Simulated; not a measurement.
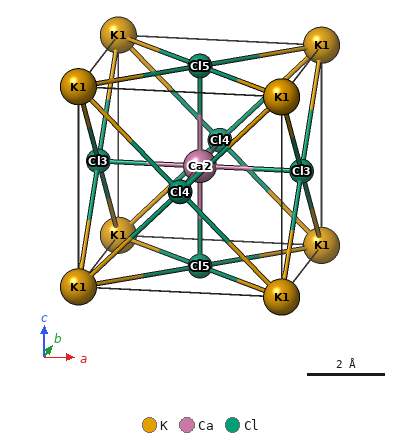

The structure as given in the input (ball-and-stick view of the cell of the calculation, seen slightly off an axis; atoms are numbered from 1 in the order of the input). An atom can appear more than once, as a periodic image.

**Single-point calculation of KCaCl$_{3}$**

- system: KCaCl$_{3}$ (5 atoms in the cell)
- method: DFT, r2SCAN, plane waves, PAW, no spin polarisation

The structure derives from a Materials Project entry. The geometry comes from this level: r2SCAN. It belongs to a series of runs on one base structure; here: volume +3%. Figures and captions count atoms from 1; the log counts them from 0 in places.

Input file
```yaml
crystal:
  lattice:
    - [5.402348842, 0.0, 0.0]
    - [0.0, 5.402348842, 0.0]
    - [0.0, 0.0, 5.402348842]
  atoms:
    - { symbol: K, position: [0.0, 0.0, 0.0] }
    - { symbol: Ca, position: [0.5, 0.5, 0.5] }
    - { symbol: Cl, position: [0.0, 0.5, 0.5] }
    - { symbol: Cl, position: [0.5, 0.0, 0.5] }
    - { symbol: Cl, position: [0.5, 0.5, 0.0] }
kpoints:
  mp_grid: { grid: [4, 4, 4] }
hamiltonian:
  xc: r2scan
scf:
  occupations: { method: fixed }
  n_extra_bands: 5
output:
  forces: true
  stress: true
  eigenvalues: true
```

Hardware: 2 threads of Arm Neoverse V2, 24 GiB of memory available, shared host.

Launched with:
```bash
dft run input.yaml --threads 2 --pin off --max-ram 3686MiB --backend cpu --events-out ev --progress --plain --runs-dir out
```

Log
```
scf.n_extra_bands = 5 over 20 filled bands (N_el = 40.0): the run solves 25 bands
Engine: dft, aarch64-unknown-linux-gnu
Pseudopotentials: kind: paw
Pseudopotential: K, paw, valence charge 9, recommended cutoff 500 eV (meta_gga), K.paw
Pseudopotential: Ca, paw, valence charge 10, recommended cutoff 500 eV (meta_gga), Ca.paw
Pseudopotential: Cl, paw, valence charge 7, recommended cutoff 500 eV (meta_gga), Cl.paw
Functional definition: r2SCAN
  parameter k0 = 0.174
  parameter k1 = 0.065
  parameter a1 = 4.9479
  exchange = r2scan_x(k0 = k0, k1 = k1, a1 = a1)
  correlation = r2scan_c
Crystal: 5 atoms, lattice volume = 157.670 Å³
Basis set: ecut = 500 eV, 3959 PW (Γ), exchange–correlation on 160×160×160 points (64 copies of the dense FFT grid, shifted against one another)
Bands: 25, of which v1, the nominal top of the filled ones, is band 20 counted from 1 (19 counted from 0)
Symmetry: 48 space group operations
Space group: Pm-3m (ITA 221), of the structure as read, at distance tolerance 5.4e-5 Å
k-points: 10 of 64
Non-local potential: K, projectors of the file, l = 0: 3, l = 1: 2, l = 2: 2
Non-local potential: Ca, projectors of the file, l = 0: 3, l = 1: 2, l = 2: 2
Non-local potential: Cl, projectors of the file, l = 0: 2, l = 1: 2, l = 2: 2
PAW form: soft (Blöchl's): semilocal exchange-correlation on the pseudo side does not see the compensation charge
PAW frozen core: K, regenerated for the run's functional (the file was generated under x = pbe(κ = 0.804, μ = 0.2195149727645171), c = pbe(β = 0.06672455060314922))
PAW frozen core: Ca, regenerated for the run's functional (the file was generated under x = pbe(κ = 0.804, μ = 0.2195149727645171), c = pbe(β = 0.06672455060314922))
PAW frozen core: Cl, regenerated for the run's functional (the file was generated under x = pbe(κ = 0.804, μ = 0.2195149727645171), c = pbe(β = 0.06672455060314922))
PAW one-centre angular grid: K, 302 points (default); XC on 160 Gauss nodes
PAW one-centre angular grid: Ca, 302 points (default); XC on 160 Gauss nodes
PAW one-centre angular grid: Cl, 302 points (default); XC on 160 Gauss nodes
Initial density: superposition of atomic densities (neutral atoms: chi_scale 0, normalization atom), corrected by the library's trained network
Initial wavefunctions: pseudopotential atomic-orbital guess
Functional: x = r2scan, c = r2scan; τ floored in thin density (d = 2e-4 eV/Å³)
SCF iter   1: F=—  HF=-6627.222046 eV  |F-HF|=—  |Δ(HF+E_count)|=         —  Δρ=4.18e-3  dr2=1.74e-2  dr2_τ=7.72e-3  ethr=1.77e-3  ⟨swp⟩=6.0  Hψ=1078  notcnv=0  defer=22
preconditioner: auto → Resta (q_TF=auto, 2.171 Å⁻¹)  ε∞=2.5  [insulator: Δε(μ)=5.476 eV  Ē_g=13.157 eV  n_scr=26 (ndim 8)  ℏωp=16.2 eV  f_vac=0.090  ε∞_Penn≈2.5]
SCF iter   2: F=—  HF=-6627.280624 eV  |F-HF|=—  |Δ(HF+E_count)|=   5.86e-2  Δρ=2.10e-3  dr2=4.57e-3  dr2_τ=1.33e-4  ethr=4.34e-5  ⟨swp⟩=4.1  Hψ=600  notcnv=0  defer=27
SCF iter   3: F=—  HF=-6627.279788 eV  |F-HF|=—  |Δ(HF+E_count)|=   8.35e-4  Δρ=3.11e-4  dr2=9.92e-5  dr2_τ=3.32e-5  ethr=1.14e-5  ⟨swp⟩=3.6  Hψ=501  notcnv=0  defer=28
SCF iter   4: F=—  HF=-6627.279825 eV  |F-HF|=—  |Δ(HF+E_count)|=   3.63e-5  Δρ=5.26e-5  dr2=5.71e-6  dr2_τ=1.85e-6  ethr=2.48e-7  ⟨swp⟩=2.0  Hψ=454  notcnv=0  defer=26
SCF iter   5: F=—  HF=-6627.279827 eV  |F-HF|=—  |Δ(HF+E_count)|=   1.97e-6  Δρ=1.38e-5  dr2=2.53e-7  dr2_τ=3.83e-8  ethr=1.43e-8  ⟨swp⟩=2.3  Hψ=422  notcnv=0  defer=26
SCF iter   6: F=-6627.279827 eV  HF=-6627.279827 eV  |F-HF|=9.55e-9  |Δ(HF+E_count)|=   3.40e-7  Δρ=2.74e-6  dr2=9.20e-9  dr2_τ=1.04e-9  ethr=2.50e-10  ⟨swp⟩=15.3  Hψ=1696  notcnv=0
SCF 1 converged in 6 iterations: F = -6627.279827 eV  dr2 = 9.20e-9
  greatest PAW one-centre occupation: 0.995 electrons in one spin orbital (limit 2), on the Ca atom at site 1 (counted from 0), in its partial waves of l = 0
```

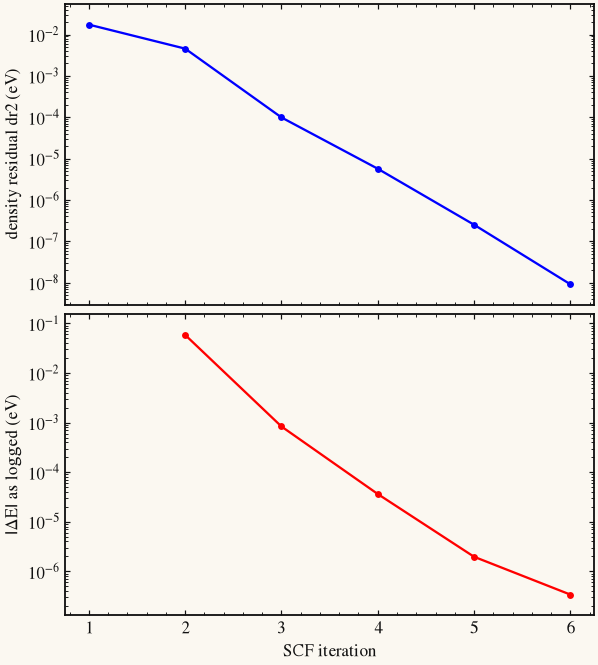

Convergence of the self-consistent field: density residual dr2 and size of the energy change against the SCF iteration. The residual falls at every step.

```
SCF converged after 6 iterations
Free energy (F): -6627.279827 eV
Harris-Foulkes:  -6627.279827 eV  (|F-HF|=9.55e-9)
Internal energy: -6627.279827 eV  (E = F + TS)
E sigma→0 (E₀):  -6627.279827 eV
Fermi energy:    0.699001 eV
--- Per-component energies (eV) ---
  E_band       = -397.973507
  E_kinetic    = 1014.406906
  E_local      = -2356.364073  (includes V_loc(G=0)·N_el)
  E_nonlocal   = 160.101475
  E_hartree    = 799.023715
  E_xc         = -584.355696
  E_vxc        = -786.998773  (∫ρ·V_xc dr)
  E_paw        = -3651.218310  (= ΣΔE_a)
  E_vpaw       = -72.217392  (= ΣTr[D̂ρ^β])
  E_aug_tail   = 0.000104  (compensation charges beyond the density's cutoff)
  E_vtau       = 45.051642  (kinetic-family band-sum trace: ∫τ·v_τ [+ j·A + Jᵃ·Aᵃ] dr)
  E_ewald      = -2008.047878
  E_core_change = -0.826071  (= ΣΔE_core)
  E_smearing   = -0.000000  (= −TS)
  E_closure    = 0.000000  (closes the sum)
  Σ components = -6627.279827   (vs F -6627.279827, Δ=0.00e0)
--- Forces (eV/Å), atoms counted from 1 ---
  atom   1  K     -0.00000000     0.00000000     0.00000000
  atom   2  Ca     0.00000000     0.00000000    -0.00000000
  atom   3  Cl     0.00000000     0.00000000    -0.00000000
  atom   4  Cl     0.00000000    -0.00000000    -0.00000000
  atom   5  Cl    -0.00000000    -0.00000000    -0.00000000
  max |Σ_I F_I| component: 2.66e-29 eV/Å
--- Stress (GPa, compression-positive) ---
       -0.735760       0.000000       0.000000
        0.000000      -0.735760       0.000000
        0.000000       0.000000      -0.735760
  P = ⅓ Tr σ = -0.7358 GPa (-7.358 kbar)
--- Band table (eV; the first three rows and the last of 10) ---
  k-point 0: bands = ["-38.8692", "-28.7010", "-19.0382", "-19.0382", "-19.0382", "-12.7204", "-12.3624", "-12.3624", "-11.3816", "-11.3816", "-11.3816", "-0.9325", "-0.9325", "-0.9325", "0.1797", "0.1797", "0.1797", "0.4036", "0.4036", "0.4036", "6.1507", "6.9580", "6.9580", "6.9580", "8.3596"]
  k-point 1: bands = ["-38.8691", "-28.7009", "-19.0579", "-19.0380", "-19.0380", "-12.6662", "-12.3607", "-12.3471", "-11.3810", "-11.3810", "-11.3705", "-1.0273", "-0.8507", "-0.8507", "-0.0148", "0.0569", "0.0569", "0.1145", "0.3421", "0.3421", "6.7623", "7.0339", "7.4375", "7.4375", "8.4217"]
  k-point 2: bands = ["-38.8690", "-28.7009", "-19.0773", "-19.0378", "-19.0378", "-12.6223", "-12.3589", "-12.3197", "-11.3804", "-11.3804", "-11.3599", "-1.1272", "-0.7317", "-0.7317", "-0.3729", "-0.1297", "-0.1297", "0.0518", "0.3132", "0.3132", "7.1172", "7.9566", "8.0248", "8.0428", "8.0428"]
  k-point 9: bands = ["-38.8685", "-28.7006", "-19.0764", "-19.0764", "-19.0764", "-12.3117", "-12.3117", "-12.3117", "-11.3878", "-11.3878", "-11.3878", "-1.9112", "-0.9043", "-0.9043", "-0.9043", "-0.6798", "-0.6798", "0.6990", "0.6990", "0.6990", "7.7710", "8.7993", "8.7993", "8.7993", "8.9132"]
```

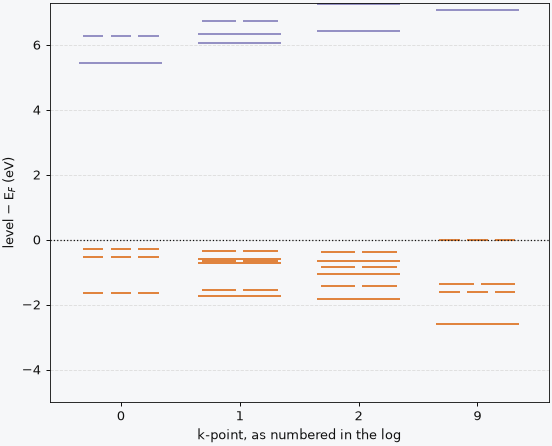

Kohn–Sham levels near the Fermi level (dotted) at the few k-points that the log prints; levels within 0.02 eV of each other stand side by side. Among these points the highest filled and lowest empty levels are 5.45 eV apart, which is the gap on the mesh.

Summary

| quantity | value |
| --- | --- |
| outcome | converged |
| space group (tolerance 0.01 Å) | Pm-3m (221) |
| electrons treated | 40 |
| free energy | −6627.2798 eV |
| Fermi energy | 0.699 eV |
| gap on the k-point mesh | 5.45 eV |
| pressure | −0.74 GPa |
| largest force (length of the vector) | under 0.001 eV/Å |
| wall time | 3.1 s (CPU time 6 s) |
| peak memory | 0.64 GiB |
